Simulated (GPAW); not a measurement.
# Optical response of AlP

Aim: the dielectric function of AlP, and the optical constants that follow from it. The cell comes from an older database entry, whose edges can differ from later determinations, mostly by under a per cent.

Method: DFT, PBE, plane-wave PAW (GPAW data sets), scalar-relativistic, RPA, optical limit, in GPAW 26.7.0.

The database entry behind the starting cell differs from later determinations by our own check (0.1 to 0.3 % short, probably kX units), so it need not match the best structure at ambient conditions.

**1. The starting structure**

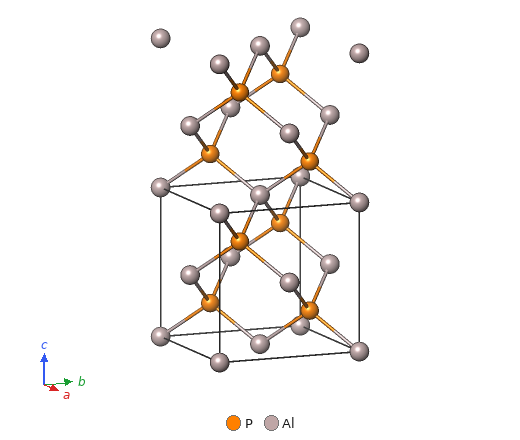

The cell as given, slightly off an axis (phosphorus orange, aluminium light grey). 1×1×2 cells are drawn. This picture shows the conventional cell, with its axes. Bonds to atoms that aren't drawn are left out. Some periodic images of atoms are drawn too.

**2. Ground state**

The self-consistent density comes first; it also tells whether there is a gap, which decides the occupations and the need for a Drude term.

This step: DFT, PBE, plane-wave PAW (GPAW data sets), scalar-relativistic, ground state (GPAW 26.7.0).

Input file gs.py:

```python
from ase import Atoms
from ase.dft.bandgap import bandgap
from gpaw import GPAW, PW, FermiDirac

atoms = Atoms(['P', 'Al'],
              cell=[[0.000000000000, 2.725500000000, 2.725500000000],
                    [2.725500000000, 0.000000000000, 2.725500000000],
                    [2.725500000000, 2.725500000000, 0.000000000000]],
              scaled_positions=[[0.750000000000, 0.750000000000, 0.750000000000],
                                [0.000000000000, 0.000000000000, 0.000000000000]],
              pbc=[True, True, True])
atoms.calc = GPAW(mode=PW(500), xc='PBE', kpts={'size': (8, 8, 8), 'gamma': True},
                  occupations=FermiDirac(0.05), maxiter=150, txt='gs.txt')
print('energy (eV)', atoms.get_potential_energy())
print('Fermi level (eV)', atoms.calc.get_fermi_level())
print('valence electrons', atoms.calc.get_number_of_electrons())
print('gap (eV)', bandgap(atoms.calc, output=None)[0])
print('direct gap (eV)', bandgap(atoms.calc, direct=True, output=None)[0])
atoms.calc.write('gs.gpw')
```

Run with:

```console
$ OMP_NUM_THREADS=1 python gs.py
```

Numbers of over 12 decimals in the logs are rounded to 6 here.

What it wrote:

```text
__  _  _
 | _ |_)|_||  |
 |__||  | ||/\| - 26.7.0

Versions:
  Python: 3.12.14
  ASE:    3.29.0
  Numpy:  2.5.5
  Scipy:  1.18.1
  Libxc:  7.0.0

Input parameters:
  mode=PW(ecut=500.0),
  kpts=MonkhorstPack(size=(8, 8, 8), gamma=True),
  maxiter=150,
  occupations=Occupations(name='fermi-dirac', width=0.05, fixmagmom=False),
  xc=XC(name='PBE')

Diagonalizing LCAO Hamiltonian
Converting LCAO to pw mode

                    P

       Al

Atoms  # Å, Bohr magnetons
|   | symbol |        x |        y |        z |    initial magnetic moments |
| 0 |      P | 4.088250 | 4.088250 | 4.088250 | ( 0.0000,  0.0000,  0.0000) |
| 1 |     Al | 0.000000 | 0.000000 | 0.000000 | ( 0.0000,  0.0000,  0.0000) |

Unit cell  # Å
| periodic |        x |        y |        z |  lengths |    angles |
|      yes | 0.000000 | 2.725500 | 2.725500 | 3.854439 | 60.000000 |
|      yes | 2.725500 | 0.000000 | 2.725500 | 3.854439 | 60.000000 |
|      yes | 2.725500 | 2.725500 | 0.000000 | 3.854439 | 60.000000 |

Number of symmetries: 24
Symmetry operations  # r_c * U_cc + t_c -> r_c
|    | kind |            matrix            |
|  0 |  E   |  1, 0, 0,  0, 1, 0,  0, 0, 1 |
|  1 |  σ   |  1, 0, 0,  0, 0, 1,  0, 1, 0 |
|  2 |  σ   |  1, 0,-1,  0, 1,-1,  0, 0,-1 |
|  3 |  C3  |  1, 0,-1,  0, 0,-1,  0, 1,-1 |
|  4 |  C3  |  1,-1, 0,  0,-1, 1,  0,-1, 0 |
|  5 |  σ   |  1,-1, 0,  0,-1, 0,  0,-1, 1 |
|  6 |  σ   |  0, 1, 0,  1, 0, 0,  0, 0, 1 |
|  7 |  C3  |  0, 1, 0,  0, 0, 1,  1, 0, 0 |
|  8 |  C2  |  0, 1,-1,  1, 0,-1,  0, 0,-1 |
|  9 |  S4  |  0, 1,-1,  0, 0,-1,  1, 0,-1 |
| 10 |  C3  |  0, 0, 1,  1, 0, 0,  0, 1, 0 |
| 11 |  σ   |  0, 0, 1,  0, 1, 0,  1, 0, 0 |
| 12 |  S4  |  0, 0,-1,  1, 0,-1,  0, 1,-1 |
| 13 |  C3  |  0, 0,-1,  0, 1,-1,  1, 0,-1 |
| 14 |  S4  |  0,-1, 1,  1,-1, 0,  0,-1, 0 |
| 15 |  C2  |  0,-1, 1,  0,-1, 0,  1,-1, 0 |
| 16 |  C3  |  0,-1, 0,  1,-1, 0,  0,-1, 1 |
| 17 |  S4  |  0,-1, 0,  0,-1, 1,  1,-1, 0 |
| 18 |  S4  | -1, 1, 0, -1, 0, 1, -1, 0, 0 |
| 19 |  C3  | -1, 1, 0, -1, 0, 0, -1, 0, 1 |
| 20 |  C3  | -1, 0, 1, -1, 1, 0, -1, 0, 0 |
| 21 |  S4  | -1, 0, 1, -1, 0, 0, -1, 1, 0 |
| 22 |  σ   | -1, 0, 0, -1, 1, 0, -1, 0, 1 |
| 23 |  C2  | -1, 0, 0, -1, 0, 1, -1, 1, 0 |

BZ-sampling:
  Number of BZ points: 512
  Number of IBZ points: 29

  Monkhorst-Pack size: [8, 8, 8]
  Monkhorst-Pack shift: [0.0625, 0.0625, 0.0625]

K-points  # in reciprocal-cell coordinates
|     |                                coordinates |     weight |
|   0 | (  0.00000000,   0.00000000,   0.00000000) | 0.00195312 |
|   1 | (  0.12500000,   0.12500000,   0.00000000) | 0.01171875 |
|   2 | (  0.12500000,   0.12500000,   0.12500000) | 0.01562500 |
|   3 | (  0.25000000,   0.12500000,   0.12500000) | 0.02343750 |
|   4 | (  0.25000000,   0.25000000,   0.00000000) | 0.01171875 |
|   5 | (  0.25000000,   0.25000000,   0.12500000) | 0.04687500 |
|   6 | (  0.25000000,   0.25000000,   0.25000000) | 0.01562500 |
|   7 | (  0.37500000,   0.25000000,  -0.37500000) | 0.04687500 |
|   8 | (  0.37500000,   0.25000000,   0.12500000) | 0.04687500 |
|   9 | (  0.37500000,   0.25000000,   0.25000000) | 0.04687500 |
| ... |                                            |            |
|  28 | (  0.50000000,   0.50000000,   0.50000000) | 0.00781250 |

Plane wave coefficients: 1056
Cutoff: 500.0 eV

Spin-components: 1 (collinear spins)
Bands:           8
Projectors:      10
Spin-degeneracy: 2
Datatype:        complex128

Parallelization:
  kpt:    1
  domain: 1
  band:   1

Density:
  Valence electrons: 8.0
  Components: 1
  Grid points: [20 20 20]
  Charge: 0.0  # |e|

Potential:
  Grid points: [20 20 20]

species:
  P:
    name:    Phosphorus
    id:
    Z:       15.0
    valence: 5
    core:    10
    charge:  0.0  # [|e|]
    compensation charges:
      type: gauss
      rc: 0.30  # [Å]
      lmax: 2
    cutoffs:
      filter: 1.69  # [Å]
      core: 1.81  # [Å]
    projectors
    | kind |    occ | energy [eV] | rcut [Å] |
    |   3s |  2.000 |     -13.968 |    0.953 |
    |   3p |  3.000 |      -5.506 |    0.953 |
    |    s |        |      13.244 |    0.953 |
    |    p |        |      21.705 |    0.953 |
    |    d |        |       0.000 |    0.953 |

    Using partial waves for P as LCAO basis

  Al:
    name:    Aluminium
    id:
    Z:       13.0
    valence: 3
    core:    10
    charge:  0.0  # [|e|]
    compensation charges:
      type: gauss
      rc: 0.34  # [Å]
      lmax: 2
    cutoffs:
      filter: 1.91  # [Å]
      core: 2.36  # [Å]
    projectors
    | kind |    occ | energy [eV] | rcut [Å] |
    |   3s |  2.000 |      -7.753 |    1.085 |
    |   3p |  1.000 |      -2.712 |    1.085 |
    |    s |        |      19.459 |    1.085 |
    |    p |        |      24.499 |    1.085 |
    |    d |        |       0.000 |    1.085 |

    Using partial waves for Al as LCAO basis

Reference energy: -15906.336924  # eV

eigensolver:
  PPCG
  Converge bands: occupied
  niter=2

density mixing:
  MSR1-Mixer
  Pratt-step length: 0.05
  Maximum mixing coefficient: 0.75
  Old densities: 10
  SVD Regularization: 0.005
  Good broyden scale: 1.0
  Trust region scale: 1.0
  Backstep threshold: 4.0
  History deletion threshold: 6.0
  Fourier metric: weight=20.0, sigma=0.015

occupation numbers:
  Fermi-Dirac:
    width: 0.0500  # eV

poisson solver:
  ecut: 4000.0  # eV

xc functional:
  name: PBE with 2 nearest neighbor stencil

convergence criteria:
- Maximum [total energy] change in last 3 cyles: 0.0005 eV / valence electron
- Maximum integral of absolute [dens]ity change: 0.0001 electrons / valence electron
- Maximum integral of absolute [eigenst]ate change: 4e-08 eV^2 / valence electron
maximum number of iterations: 150

SCF iterations
|iter     |      energy | eigst |  dens |
|iter:   1||  -10.566078 | -0.22 |       |
|iter:   2||  -10.520475 | -2.24 | -0.78 |
|iter:   3||  -10.323073 | -1.63 | -0.81 |
|iter:   4||  -10.324672 | -3.02 | -1.48 |
|iter:   5||  -10.325014c| -4.23 | -2.04 |
|iter:   6||  -10.325059c| -5.63 | -2.76 |
|iter:   7||  -10.325061c| -7.10 | -3.65 |
|iter:   8||  -10.325061c| -8.32c| -4.21c|

Converged in 8 steps
SCF loop duration: 3.147 s (0.393 s/step)
Energy contributions relative to reference atoms: (reference = -15906.336924)

Energy contributions:
  Kinetic:          15.289230
  Coulomb:         -13.374044
  Zero:             -0.021387
  External:          0.000000
  Xc:              -12.218860
  Entropy:          -0.000000
  Spinorbit:         0.000000
  ----------------------------
  Free energy:     -10.325061
  Extrapolated:    -10.325061

dipole moment: (-6.401573, -6.401573, -6.401573)  # |e|*Ang

Fermi level: 5.090
Eigenvalues  # (at kpt = [0.000, 0.000, 0.000])
| band index |      eig [eV] | occ [0-2] |
|          0 |        -7.239 |     2.000 |
|          1 |         4.297 |     2.000 |
|          2 |         4.297 |     2.000 |
|          3 |         4.297 |     2.000 |
|          4 |         7.640 |     0.000 |
|          5 |         8.862 |     0.000 |
|          6 |         8.862 |     0.000 |
|          7 |         8.862 |     0.000 |

Gap: 1.567 eV
Transition (v -> c):
  (s=0, k=0, n=3, [0.00, 0.00, 0.00]) -> (s=0, k=24, n=4, [0.50, 0.50, 0.00])
Direct/indirect transitions are different
Direct gap: 3.343 eV
Transition at: (s=0, k=0, n=3, [0.00, 0.00, 0.00])

--- standard output ---
energy (eV) -10.325061
Fermi level (eV) 5.090436
valence electrons 8.0
gap (eV) 1.567235
direct gap (eV) 3.343473
```

Wall time 4.5 s (1 thread of Arm Neoverse V1, shared host); peak memory 0.13 GiB.

This step gave:

* energy: -10.33 eV
* Fermi energy: 5.090 eV
* gap on the k-mesh: 1.567 eV
* direct gap on the mesh: 3.343 eV
* electrons: 8

There is a gap, 1.57 eV on this mesh (points off the mesh can give less), so no carriers' term is needed.

**3. Bands for the response**

At the fixed density, many empty bands are solved on the mesh of the response, since the spectrum sums over them.

This step: DFT, PBE, plane-wave PAW (GPAW data sets), scalar-relativistic, bands at fixed density (GPAW 26.7.0).

Input file nscf.py:

```python
from ase.dft.bandgap import bandgap
from gpaw import GPAW, FermiDirac

calc = GPAW('gs.gpw').fixed_density(kpts={'size': (15, 15, 15), 'gamma': True}, nbands=46, convergence={'bands': 40},
                                    occupations=FermiDirac(0.001), txt='nscf.txt')
print('gap (eV)', bandgap(calc, output=None)[0])
print('direct gap (eV)', bandgap(calc, direct=True, output=None)[0])
print('top band over the Fermi level (eV)', min(calc.get_eigenvalues(kpt=k)[39] for k in range(len(calc.get_ibz_k_points()))) - calc.get_fermi_level())
calc.write('full.gpw', mode='all')
```

Run with:

```console
$ OMP_NUM_THREADS=1 python nscf.py
```

What it wrote:

```text
Diagonalizing LCAO Hamiltonian
Converting LCAO to pw mode
convergence criteria:
- Maximum integral of absolute [eigenst]ate change: 4e-08 eV^2 / valence electron
maximum number of iterations: 150

SCF iterations
|iter     |      energy | eigst |  dens |
|iter:   1||             | +4.11 |       |
|iter:   2||             | +2.80 |       |
|iter:   3||             | +1.79 |       |
|iter:   4||             | +0.67 |       |
|iter:   5||             | -0.37 |       |
|iter:   6||             | -1.32 |       |
|iter:   7||             | -2.22 |       |
|iter:   8||             | -3.08 |       |
|iter:   9||             | -3.92 |       |
|iter:  10||             | -4.70 |       |
|iter:  11||             | -5.41 |       |
|iter:  12||             | -5.95 |       |
|iter:  13||             | -6.46 |       |
|iter:  14||             | -6.91 |       |
|iter:  15||             | -7.35 |       |
|iter:  16||             | -7.77c|       |
SCF steps: 16
  __  _  _
 | _ |_)|_||  |
 |__||  | ||/\| - 26.7.0

Versions:
  Python: 3.12.14
  ASE:    3.29.0
  Numpy:  2.5.5
  Scipy:  1.18.1
  Libxc:  7.0.0

Input parameters:
  mode=PW(ecut=500.0),
  convergence={'bands': 40},
  gpts=array([20, 20, 20]),
  kpts=MonkhorstPack(size=(15, 15, 15), gamma=True),
  maxiter=150,
  nbands=46,
  occupations=Occupations(name='fermi-dirac', width=0.001, fixmagmom=False),
  parallel={},
  xc=XC(name='PBE')

--- standard output ---
gap (eV) 1.595898
direct gap (eV) 3.343473
top band over the Fermi level (eV) 42.212832
```

The job ended after 1.9 min (1 thread; peak memory 0.25 GiB).

This step gave:

| Property | Result |
| --- | --- |
| gap on the k-mesh | 1.596 eV |

**4. Dielectric function, RPA**

Transitions between filled and empty bands, summed over the zone, give the optical response, so mesh, band count and broadening shape it.

The induced potential is part of this response.

This step: DFT, PBE, plane-wave PAW (GPAW data sets), scalar-relativistic, RPA, optical limit (GPAW 26.7.0).

Input file df.py:

```python
from gpaw.response.df import DielectricFunction

df = DielectricFunction('full.gpw', frequencies={'type': 'nonlinear', 'domega0': 0.03, 'omega2': 8},
                        ecut=60,
                        eta=0.2,
                        nbands=40,
                        txt='df.txt')
for direction in ['x']:
    df.get_dielectric_function(xc='RPA', direction=direction, filename=f'df_{direction}.csv')
```

Run with:

```console
$ OMP_NUM_THREADS=1 python df.py
```

What it wrote:

```text
Using integrator: PointIntegrator
NonLinearFrequencyDescriptor(from 0.000 to 59.487 eV, 487 points)
Nonperiodic BCs:  [False False False]
Using integrator: PointIntegrator
NonLinearFrequencyDescriptor(from 0.000 to 59.487 eV, 487 points)
Nonperiodic BCs:  [False False False]

Calculating chi0 body with:
    Ground state adapter containing:
    Number of spins: 1
    Number of kpoints: 3375
    Number of irreducible kpoints: 120
    Number of completely occupied states: 4
    Number of partially occupied states: 4

    Linear response parametrization:
    q_c: [0.0, 0.0, 0.0]
    Number of frequency points: 487
    Planewave cutoff: 60.0
    Number of bands: 40
    Number of planewaves: 51
    Broadening (eta): 0.2

Integrating chi0 body.

Symmetries of q_c:
    Direct symmetries (Uq -> q): 24
    Indirect symmetries (TUq -> q): 24
In total 48 allowed symmetries.

120 groups of equivalent kpoints. 96.444444% reduction.

Integral kind: spectral function

Calculating chi0 optical extensions with:
    Ground state adapter containing:
    Number of spins: 1
    Number of kpoints: 3375
    Number of irreducible kpoints: 120
    Number of completely occupied states: 4
    Number of partially occupied states: 4

    Linear response parametrization:
    Number of frequency points: 487
    Planewave cutoff: 60.0
    Number of bands: 40
    Number of planewaves: 51
    Broadening (eta): 0.2
Integrating chi0 head and wings.

Symmetries of q_c:
    Direct symmetries (Uq -> q): 24
    Indirect symmetries (TUq -> q): 24
In total 48 allowed symmetries.

120 groups of equivalent kpoints. 96.444444% reduction.

Integral kind: spectral function wings
```

Wall time 8.7 s (1 thread); peak memory 0.26 GiB.

Read-outs, printed or worked out from the files:

```
electronic dielectric constant ε∞, mean over x, y and z (by symmetry where fewer were run) : 7.505
main peak of Im epsilon, first axis                                                        : 4.531 eV
centre of weight of the strongest loss peak in the window                                  : 16.70 eV
```

(Part 1 of 2 ends here.)

[Machine, clock and banner lines and Python warnings are left out of the logs.]

[Logs are printed without paths, hosts, clocks, repeated set-up lines and the standing remarks that a program may print on its own settings, such as how far it seeks lower states.]

[Hosts, paths, dates, database ids (printed as entryN), source tags and the programs' standing remarks are cut or masked in the printed files.]
